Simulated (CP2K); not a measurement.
# CO2 (carbon dioxide) at Pade/SZV-MOLOPT-SR-GTH (core potential)

What is the vertical ionisation energy of CO2 (carbon dioxide) at Pade/SZV-MOLOPT-SR-GTH (core potential)? 

The results are computed with CP2K 2026.2.

15 further runs of the same task are left out: 11 that didn't finish, 4 set aside as unsound or not needed.

**What was measured.**

From NIST CCCBDB, for the gas: vertical ionisation energy 13.78 eV.

The results are compared with them further down.

### Step 1. Starting point

CO2: 3 atoms, total charge 0, spin state singlet. SMILES: `O=C=O`. Geometry: relaxed at PBE0-D4/def2-TZVP.

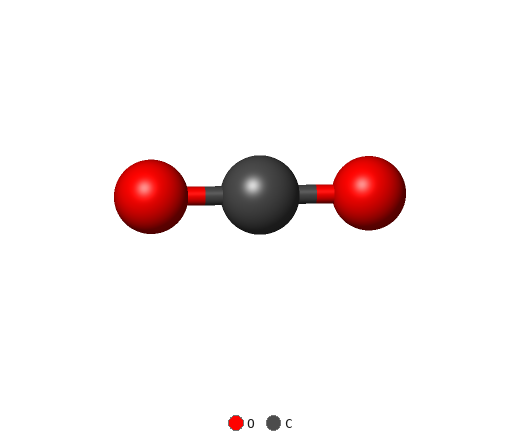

Viewed from a chosen angle; oxygen red, carbon dark grey.

### Step 2. A single-point energy at Pade/SZV-MOLOPT-SR-GTH (core potential)

The input, molecule.xyz:

```xyz
3

O      0.371620    -1.091900     0.088230
C      0.000120     0.000050     0.000070
O     -0.371750     1.091850    -0.088290
```

The input, molecule.inp:

```
&GLOBAL
 PROJECT_NAME molecule
 RUN_TYPE ENERGY
 PRINT_LEVEL MEDIUM
&END GLOBAL

&FORCE_EVAL
 METHOD QS
 &DFT
  BASIS_SET_FILE_NAME BASIS_MOLOPT
  POTENTIAL_FILE_NAME GTH_POTENTIALS
  CHARGE 0
  MULTIPLICITY 1
  &QS
   METHOD GPW
   EPS_DEFAULT 1.0E-10
  &END QS
  &MGRID
   CUTOFF 400
   REL_CUTOFF 50
   NGRIDS 4
  &END MGRID
  &POISSON
   PERIODIC NONE
   POISSON_SOLVER MULTIPOLE
  &END POISSON
  &SCF
   SCF_GUESS ATOMIC
   EPS_SCF 1.0E-06
   MAX_SCF 50
   &OT ON
    MINIMIZER CG
    PRECONDITIONER FULL_ALL
   &END OT
   &OUTER_SCF
    EPS_SCF 1.0E-06
    MAX_SCF 10
   &END OUTER_SCF
  &END SCF
  &XC
   &XC_FUNCTIONAL PADE
   &END XC_FUNCTIONAL
  &END XC
  &PRINT
   &MOMENTS
    PERIODIC F
    REFERENCE COM
    MAX_MOMENT 1
   &END MOMENTS
   &MO_CUBES
    NLUMO 1
    NHOMO -1
    WRITE_CUBE F
   &END MO_CUBES
   &HIRSHFELD OFF
   &END HIRSHFELD
  &END PRINT
 &END DFT
 &SUBSYS
  &CELL
   ABC [angstrom] 7.7 9.2 7.2
   PERIODIC NONE
  &END CELL
  &TOPOLOGY
   COORD_FILE_NAME molecule.xyz
   COORD_FILE_FORMAT XYZ
   &CENTER_COORDINATES
   &END CENTER_COORDINATES
  &END TOPOLOGY
  &KIND O
   BASIS_SET SZV-MOLOPT-SR-GTH-q6
   POTENTIAL GTH-PADE-q6
  &END KIND
  &KIND C
   BASIS_SET SZV-MOLOPT-SR-GTH-q4
   POTENTIAL GTH-PADE-q4
  &END KIND
 &END SUBSYS
&END FORCE_EVAL
```

The run is started by

```
$ OMP_NUM_THREADS=1 cp2k.psmp molecule.inp > molecule.out
```

Log:

```text
CP2K| version string:                                       CP2K version 2026.2
[...]
 GLOBAL| Method name                                                        CP2K
[...]
 GLOBAL| Run type                                                         ENERGY
[...]
 DFT| Spin restricted Kohn-Sham (RKS) calculation                            RKS
 DFT| Multiplicity                                                             1
[...]
 DFT| Charge                                                                   0
[...]
 FUNCTIONAL| PADE:
 QS| Method:                                                                 GPW
[...]
 QS| Density cutoff [a.u.]:                                                200.0
[...]
 QS| Relative density cutoff [a.u.]:                                        25.0
[...]
                             - Atoms:                                          3
[...]
                             - Spherical basis functions:                     12
[...]
 Number of electrons:                                                         16
[...]
     1 OT CG       0.15E+00    0.2     0.54271593       -36.5649171253 -3.66E+01
[...]
    30 OT CG       0.39E-01    0.2     0.00000089       -37.4753818202 -5.93E-12
  *** SCF run converged in    30 steps ***
[...]
  Overlap energy of the core charge distribution:               0.00000707258716
  Self energy of the core charge distribution:                -94.96288375370821
  Core Hamiltonian energy:                                     26.68010080619378
  Hartree energy:                                              39.14080556442723
  Exchange-correlation energy:                                 -8.33341150965467
  Total energy:                                               -37.47538182015472
[...]
                     Mulliken Population Analysis
 #  Atom  Element  Kind  Atomic population                           Net charge
       1     O        1          6.335491                             -0.335491
       2     C        2          3.329017                              0.670983
       3     O        1          6.335492                             -0.335492
 # Total charge                             16.000000                  0.000000
[...]
  Dipole moment [Debye]
    X=  0.5481142E-03 Y=  0.2181846E-03 Z=  0.2961896E-03  Total=      0.0006601
[...]
 HOMO - LUMO gap [eV] :    8.268440
 ENERGY| Total FORCE_EVAL ( QS ) energy [hartree]            -37.475381820154716
[...]
```

It took 11 s on 1 thread of Arm Neoverse V1, shared host; peak memory 0.46 GiB.

### Step 3. The doublet cation, same level

The input, molecule.inp:

```
&GLOBAL
  PROJECT molecule
  RUN_TYPE ENERGY
  PRINT_LEVEL MEDIUM
&END GLOBAL

&FORCE_EVAL
  METHOD QUICKSTEP
  &DFT
    BASIS_SET_FILE_NAME BASIS_MOLOPT
    POTENTIAL_FILE_NAME GTH_POTENTIALS
    CHARGE 1
    MULTIPLICITY 2
    UKS T
    # Quickstep
    &QS
      METHOD GPW
      EPS_DEFAULT 1.0E-10
    &END QS
    &MGRID
      CUTOFF 400
      REL_CUTOFF 50
      NGRIDS 4
    &END MGRID
    &POISSON
      PERIODIC NONE
      POISSON_SOLVER MULTIPOLE
    &END POISSON
    &SCF
      SCF_GUESS ATOMIC
      EPS_SCF 1.0E-06
      MAX_SCF 50
      &OT
        MINIMIZER DIIS
        PRECONDITIONER FULL_ALL
      &END OT
      &OUTER_SCF
        EPS_SCF 1.0E-06
        MAX_SCF 10
      &END OUTER_SCF
    &END SCF
    &XC
      &XC_FUNCTIONAL PADE
      &END XC_FUNCTIONAL
    &END XC
    &PRINT
      &MOMENTS
        PERIODIC F
        REFERENCE COM
        MAX_MOMENT 1
      &END MOMENTS
      &MO_CUBES
        NLUMO 5
        NHOMO -1
        WRITE_CUBE F
      &END MO_CUBES
      &HIRSHFELD OFF
      &END HIRSHFELD
    &END PRINT
  &END DFT
  &SUBSYS
    # box in angstrom
    &CELL
      ABC 7.7 9.2 7.2
      PERIODIC NONE
    &END CELL
    &COORD
      UNIT bohr
      O      0.7022600    -2.0633920     0.1667305
      C      0.0002268     0.0000945     0.0001323
      O     -0.7025057     2.0632975    -0.1668439
    &END COORD
    &TOPOLOGY
      &CENTER_COORDINATES
      &END CENTER_COORDINATES
    &END TOPOLOGY
    &KIND O
      BASIS_SET SZV-MOLOPT-SR-GTH-q6
      POTENTIAL GTH-PADE-q6
    &END KIND
    &KIND C
      BASIS_SET SZV-MOLOPT-SR-GTH-q4
      POTENTIAL GTH-PADE-q4
    &END KIND
  &END SUBSYS
&END FORCE_EVAL
```

The run is started by

```
$ OMP_NUM_THREADS=1 cp2k.psmp molecule.inp > molecule.out
```

Log:

```text
CP2K| version string:                                       CP2K version 2026.2
[...]
 GLOBAL| Method name                                                        CP2K
[...]
 GLOBAL| Run type                                                         ENERGY
[...]
 DFT| Spin unrestricted (spin-polarized) Kohn-Sham calculation               UKS
 DFT| Multiplicity                                                             2
[...]
 DFT| Charge                                                                   1
[...]
 FUNCTIONAL| PADE:
 QS| Method:                                                                 GPW
[...]
 QS| Density cutoff [a.u.]:                                                200.0
[...]
 QS| Relative density cutoff [a.u.]:                                        25.0
[...]
                             - Atoms:                                          3
[...]
                             - Spherical basis functions:                     12
[...]
 Number of electrons:                                                          8
[...]
     1 OT DIIS     0.15E+00    0.3     0.24426612       -35.9570884844 -3.60E+01
[...]
    18 OT DIIS     0.15E+00    0.4     0.00000097       -36.8664839497  2.43E-09
  *** SCF run converged in    18 steps ***
[...]
  Overlap energy of the core charge distribution:               0.00000707258513
  Self energy of the core charge distribution:                -94.96288375370821
  Core Hamiltonian energy:                                     24.75328959662401
  Hartree energy:                                              41.04150245154028
  Exchange-correlation energy:                                 -7.69839931675149
  Total energy:                                               -36.86648394971029
[...]
                     Mulliken Population Analysis
 #  Atom  Element  Kind  Atomic population (alpha,beta) Net charge  Spin moment
       1     O        1         3.279279     2.694817     0.025904     0.584461
       2     C        2         1.441451     1.610353     0.948196    -0.168902
       3     O        1         3.279270     2.694830     0.025900     0.584441
 # Total charge and spin        8.000000     7.000000     1.000000     1.000000
[...]
  Dipole moment [Debye]
    X=  0.7547560E-03 Y=  0.2609002E-03 Z=  0.3155766E-03  Total=      0.0008587
[...]
 HOMO - LUMO gap [eV] :    0.088796
 ENERGY| Total FORCE_EVAL ( QS ) energy [hartree]            -36.866483949710286
[...]
```

Run time: 31 s. Hardware: 1 thread of Arm Neoverse V1, shared host; peak memory 0.5 GiB.

### Step 4. Results

At Pade/SZV-MOLOPT-SR-GTH (core potential):

```
                                          quantity         value
                         singlet CO2: total energy  -37.47538 Eh
                        singlet CO2: dipole moment        0.00 D
                          singlet CO2: HOMO energy     -10.71 eV
                          singlet CO2: LUMO energy      -2.44 eV
                        singlet CO2: HOMO–LUMO gap       8.27 eV
                      doublet cation: total energy  -36.86648 Eh
doublet cation: HOMO energy (highest over α and β)     -22.44 eV
 doublet cation: LUMO energy (lowest over α and β)     -22.35 eV
                              doublet cation: ⟨S²⟩         0.759
vertical ionisation energy (to the doublet cation)     16.569 eV
```

The vertical ionisation energy comes to 16.57 eV (1599 kJ/mol). −ε(HOMO) before ionisation, 10.71 eV, is 5.86 eV below this ionisation energy. The measured vertical value is 13.78 eV (NIST CCCBDB): this level is 2.79 eV (20 %) too high. In a minimal basis such a difference can be off by several eV, whatever the method.
